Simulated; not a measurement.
# MgSe: single points about a listed cell

Aim: see how energy, forces, stress and gap of MgSe answer to moves of single atoms, random distortions, further strains and shifts, swapped elements, distortions that keep the symmetry. Nothing is relaxed unless a step says so.

The COD entry's cell or inner coordinates are ideal or old and differ from later refinements, so a difference from it is no clean test against experiment.

Program: an electronic-structure code. Level of theory: DFT PBE, scalar-relativistic, plane waves, PAW. These are calculated values, not measurements.

1 further run of the same task is left out (set aside as unsound or not needed).

**1. The structure to begin with**

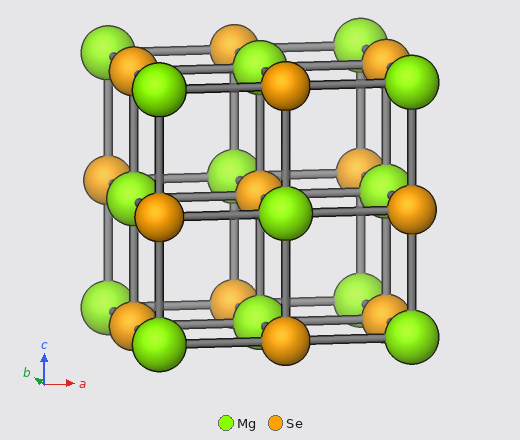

Start, viewed slightly off an axis; magnesium green, selenium orange. Atoms on the faces are drawn again on the opposite ones. The cell drawn here is the conventional one.

Structure file:

```xyz
2
Lattice="0.0000 2.7255 2.7255 2.7255 0.0000 2.7255 2.7255 2.7255 0.0000" Properties=species:S:1:pos:R:3 pbc="T T T"
Mg    0.0000    0.0000    0.0000
Se    2.7255    2.7255    2.7255
```

The structure comes from the Crystallography Open Database.

**2. A change within the space group**

The change: strain xx, yy, zz, yz, xz, xy = -0.3, -0.3, -0.3, +0.0, +0.0, +0.0 %.

Contents of input.yaml:

```yaml
crystal:
  lattice:
    - [0.0, 2.71612428, 2.71612428]
    - [2.71612428, 0.0, 2.71612428]
    - [2.71612428, 2.71612428, 0.0]
  atoms:
    - { symbol: Mg, position: [0.0, 0.0, 0.0] }
    - { symbol: Se, position: [0.5, 0.5, 0.5] }
basis:
  ecutwfc: 420
kpoints:
  mp_grid: { grid: [8, 8, 8] }
hamiltonian:
  xc: pbe
scf:
  occupations: { method: gaussian, width: 0.02 }
output:
  forces: true
  stress: true
  eigenvalues: true
```

Launch:

```console
$ dft run input.yaml --threads 1 --pin off --max-ram 1331MiB --backend cpu --events-out ev --progress --plain --runs-dir out
```

The log of the run (excerpt; [...] marks lines left out):

```text
Warning: RAYON_NUM_THREADS=1 ignored (pool sized by the plan → 1); use --threads N
[...]
Pseudopotentials: kind: paw
Pseudopotential: Mg, paw, valence charge 10, recommended cutoff 420 eV (normal), Mg.paw
Pseudopotential: Se, paw, valence charge 16, recommended cutoff 420 eV (normal), Se.paw
Functional definition: PBE
[...]
Crystal: 2 atoms, lattice volume = 40.075 Å³
Basis set: ecut = 420 eV, 749 PW (Γ), exchange–correlation on 54×54×54 points (8 copies of the dense FFT grid, shifted against one another)
Bands: 17, of which v1, the nominal top of the filled ones, is band 13 counted from 1 (12 counted from 0)
Symmetry: 48 space group operations
Space group: Fm-3m (ITA 225), of the structure as read, at distance tolerance 3.4e-5 Å
k-points: 29 of 512
[...]
SCF iter   1: F=—  HF=-7395.349180 eV  |F-HF|=—  |Δ(HF+E_count)|=         —  Δρ=6.99e-4  dr2=2.06e-4  ethr=1.77e-3  ⟨swp⟩=6.0  Hψ=2392  notcnv=0
[...]
SCF iter   6: F=-7395.349161 eV  HF=-7395.349161 eV  |F-HF|=6.30e-8  |Δ(HF+E_count)|=   2.99e-7  Δρ=1.05e-5  dr2=7.04e-8  ethr=3.85e-10  ⟨swp⟩=3.0  Hψ=1866  notcnv=0
[...]
SCF converged after 6 iterations
Free energy (F): -7395.349161 eV
[...]
E sigma→0 (E₀):  -7395.349161 eV
Fermi energy:    8.821185 eV
[...]
--- Forces (eV/Å), atoms counted from 1 ---
  atom   1  Mg    -0.00000000     0.00000000    -0.00000000
  atom   2  Se     0.00000000     0.00000000    -0.00000000
[...]
--- Stress (GPa, compression-positive) ---
        2.757470       0.000000       0.000000
        0.000000       2.757470       0.000000
        0.000000      -0.000000       2.757470
  P = ⅓ Tr σ = 2.7575 GPa (27.575 kbar)
--- Band table (eV; the first three rows and the last of 29) ---
  k-point 0: bands = ["-67.4249", "-38.3119", "-38.3119", "-38.3055", "-38.3055", "-38.3055", "-34.1775", "-34.1775", "-34.1775", "-5.1037", "7.9001", "7.9001", "7.9001", "10.5777", "15.3212", "15.3212", "15.3212"]
[...]
```

It took 2.7 s on 1 thread of an x86-64 CPU, shared host; peak memory 0.32 GiB.

**3. Substitution of an element, cell strained: Mg → Ca, first probe**

What differs from the listed cell: Ca takes all sites of Mg, and lengths are scaled by 1.080 as a first guess of the size; strain xx, yy, zz, yz, xz, xy = -3.2, -3.2, -3.2, +0.0, +0.0, +0.0 %.

Contents of input.yaml:

```yaml
crystal:
  lattice:
    - [0.0, 2.851914329, 2.851914329]
    - [2.851914329, 0.0, 2.851914329]
    - [2.851914329, 2.851914329, 0.0]
  atoms:
    - { symbol: Ca, position: [0.0, 0.0, 0.0] }
    - { symbol: Se, position: [0.5, 0.5, 0.5] }
basis:
  ecutwfc: 420
kpoints:
  mp_grid: { grid: [6, 6, 6] }
hamiltonian:
  xc: pbe
scf:
  occupations: { method: gaussian, width: 0.1 }
output:
  forces: true
  stress: true
  eigenvalues: true
```

Launch:

```console
$ dft run input.yaml --threads 1 --pin off --max-ram 1331MiB --backend cpu --events-out ev --progress --plain --runs-dir out
```

The log of the run (excerpt; [...] marks lines left out):

```text
[...]
SCF converged after 6 iterations
Free energy (F): -7289.853478 eV
[...]
E sigma→0 (E₀):  -7289.853478 eV
Fermi energy:    9.284261 eV
[...]
--- Forces (eV/Å), atoms counted from 1 ---
  atom   1  Ca    -0.00000000    -0.00000000     0.00000000
  atom   2  Se     0.00000000    -0.00000000    -0.00000000
[...]
--- Stress (GPa, compression-positive) ---
        8.207103       0.000000       0.000000
        0.000000       8.207103      -0.000000
       -0.000000      -0.000000       8.207103
  P = ⅓ Tr σ = 8.2071 GPa (82.071 kbar)
--- Band table (eV; the first three rows and the last of 16) ---
  k-point 0: bands = ["-37.5579", "-37.5579", "-37.5507", "-37.5507", "-37.5507", "-31.0335", "-12.0471", "-12.0471", "-12.0471", "-3.7897", "8.4183", "8.4183", "8.4183", "12.0589", "12.0589", "12.0589", "12.3954"]
[...]
```

Wall time 2.2 s (1 thread of an x86-64 CPU, shared host); peak memory 0.31 GiB.

**4. One element swapped, cell strained: Mg → Ca**

input.yaml: that of step 3 with these lines changed.

```diff
@@ -11,3 +11,3 @@
 kpoints:
-  mp_grid: { grid: [6, 6, 6] }
+  mp_grid: { grid: [8, 8, 8] }
 hamiltonian:
@@ -15,3 +15,3 @@
 scf:
-  occupations: { method: gaussian, width: 0.1 }
+  occupations: { method: gaussian, width: 0.02 }
 output:
```

Launch:

```console
$ dft run input.yaml --threads 1 --pin off --max-ram 1331MiB --backend cpu --events-out ev --progress --plain --runs-dir out
```

The log of the run (excerpt; [...] marks lines left out):

```text
Warning: RAYON_NUM_THREADS=1 ignored (pool sized by the plan → 1); use --threads N
[...]
[... 1 set-up line as earlier in the session ...]
Pseudopotential: Ca, paw, valence charge 10, recommended cutoff 420 eV (normal), Ca.paw
[... 2 set-up lines as earlier in the session ...]
[...]
Crystal: 2 atoms, lattice volume = 46.392 Å³
Basis set: ecut = 420 eV, 893 PW (Γ), exchange–correlation on 54×54×54 points (8 copies of the dense FFT grid, shifted against one another)
Bands: 17, of which v1, the nominal top of the filled ones, is band 13 counted from 1 (12 counted from 0)
[... 1 set-up line as earlier in the session ...]
Space group: Fm-3m (ITA 225), of the structure as read, at distance tolerance 3.6e-5 Å
k-points: 29 of 512
[...]
SCF iter   1: F=—  HF=-7289.854803 eV  |F-HF|=—  |Δ(HF+E_count)|=         —  Δρ=4.21e-4  dr2=4.60e-5  ethr=1.77e-3  ⟨swp⟩=7.2  Hψ=2891  notcnv=0
[...]
SCF iter   7: F=-7289.854758 eV  HF=-7289.854758 eV  |F-HF|=2.91e-8  |Δ(HF+E_count)|=   1.37e-7  Δρ=5.50e-6  dr2=2.88e-8  ethr=3.85e-10  ⟨swp⟩=2.5  Hψ=1651  notcnv=0
[...]
SCF converged after 7 iterations
Free energy (F): -7289.854758 eV
[...]
E sigma→0 (E₀):  -7289.854758 eV
Fermi energy:    9.283537 eV
[...]
--- Forces (eV/Å), atoms counted from 1 ---
  atom   1  Ca    -0.00000000     0.00000000    -0.00000000
  atom   2  Se     0.00000000    -0.00000000     0.00000000
[...]
--- Stress (GPa, compression-positive) ---
        8.188861       0.000000       0.000000
        0.000000       8.188861       0.000000
       -0.000000      -0.000000       8.188861
  P = ⅓ Tr σ = 8.1889 GPa (81.889 kbar)
--- Band table (eV; the first three rows and the last of 29) ---
  k-point 0: bands = ["-37.5605", "-37.5605", "-37.5533", "-37.5533", "-37.5533", "-31.0329", "-12.0465", "-12.0465", "-12.0465", "-3.7911", "8.4171", "8.4171", "8.4171", "12.0590", "12.0590", "12.0590", "12.3945"]
[...]
```

Wall time 3.3 s (1 thread of an x86-64 CPU, shared host); peak memory 0.33 GiB.

**5. A change within a subgroup**

What differs from the listed cell: strain xx, yy, zz, yz, xz, xy = +0.3, +0.3, +0.3, -2.0, -2.0, -2.0 %.

Contents of input.yaml:

```yaml
crystal:
  lattice:
    - [-0.10902, 2.68042023, 2.68042023]
    - [2.68042023, -0.10902, 2.68042023]
    - [2.68042023, 2.68042023, -0.10902]
  atoms:
    - { symbol: Mg, position: [0.0, 0.0, 0.0] }
    - { symbol: Se, position: [0.5, 0.5, 0.5] }
basis:
  ecutwfc: 420
kpoints:
  mp_grid: { grid: [8, 8, 8] }
hamiltonian:
  xc: pbe
scf:
  occupations: { method: gaussian, width: 0.02 }
output:
  forces: true
  stress: true
  eigenvalues: true
  populations: true
```

Launch:

```console
$ dft run input.yaml --threads 1 --pin off --max-ram 1331MiB --backend cpu --events-out ev --progress --plain --runs-dir out
```

The log of the run (excerpt; [...] marks lines left out):

```text
Warning: RAYON_NUM_THREADS=1 ignored (pool sized by the plan → 1); use --threads N
[...]
[... 4 set-up lines as earlier in the session ...]
[...]
Crystal: 2 atoms, lattice volume = 40.864 Å³
Basis set: ecut = 420 eV, 827 PW (Γ), exchange–correlation on 54×54×54 points (8 copies of the dense FFT grid, shifted against one another)
Bands: 17, of which v1, the nominal top of the filled ones, is band 13 counted from 1 (12 counted from 0)
Symmetry: 12 space group operations
Space group: R-3m (ITA 166), of the structure as read, at distance tolerance 3.4e-5 Å
k-points: 65 of 512
[...]
SCF iter   1: F=—  HF=-7395.333817 eV  |F-HF|=—  |Δ(HF+E_count)|=         —  Δρ=7.26e-4  dr2=2.46e-4  ethr=1.77e-3  ⟨swp⟩=6.0  Hψ=5368  notcnv=0
[...]
SCF iter   6: F=-7395.333655 eV  HF=-7395.333655 eV  |F-HF|=1.47e-8  |Δ(HF+E_count)|=   2.37e-9  Δρ=5.10e-6  dr2=1.60e-8  ethr=3.85e-10  ⟨swp⟩=4.9  Hψ=4327  notcnv=0
[...]
SCF converged after 6 iterations
Free energy (F): -7395.333655 eV
[...]
E sigma→0 (E₀):  -7395.333655 eV
Fermi energy:    8.716042 eV
[...]
--- Forces (eV/Å), atoms counted from 1 ---
  atom   1  Mg    -0.00000000    -0.00000000     0.00000000
  atom   2  Se     0.00000000     0.00000000     0.00000000
[...]
--- Stress (GPa, compression-positive) ---
        1.422412       1.627268       1.627268
        1.627268       1.422412       1.627268
        1.627268       1.627268       1.422412
  P = ⅓ Tr σ = 1.4224 GPa (14.224 kbar)
--- Band table (eV; the first three rows and the last of 65) ---
  k-point 0: bands = ["-67.7185", "-38.5416", "-38.5416", "-38.5260", "-38.5260", "-38.5172", "-34.4782", "-34.4674", "-34.4674", "-5.2414", "7.4792", "7.4792", "8.0107", "10.1372", "14.7594", "14.7594", "15.8396"]
[...]
--- Löwdin populations: 2 sites ---
  site symbol       q [e]
     0     Mg      8.5694
     1     Se     17.2799
  spilling = 0.005795 (of n_electrons = 26.000000)
```

Wall time 5.8 s (1 thread of an x86-64 CPU, shared host); peak memory 0.34 GiB.

By site:

```tsv
atom	Löwdin electrons
Mg1	8.57
Se2	17.28
```

The Löwdin counts miss 0.15 of the 26 electrons, which the atomic orbitals do not span, so they are no charges.

(Part 1 of 2 ends here.)
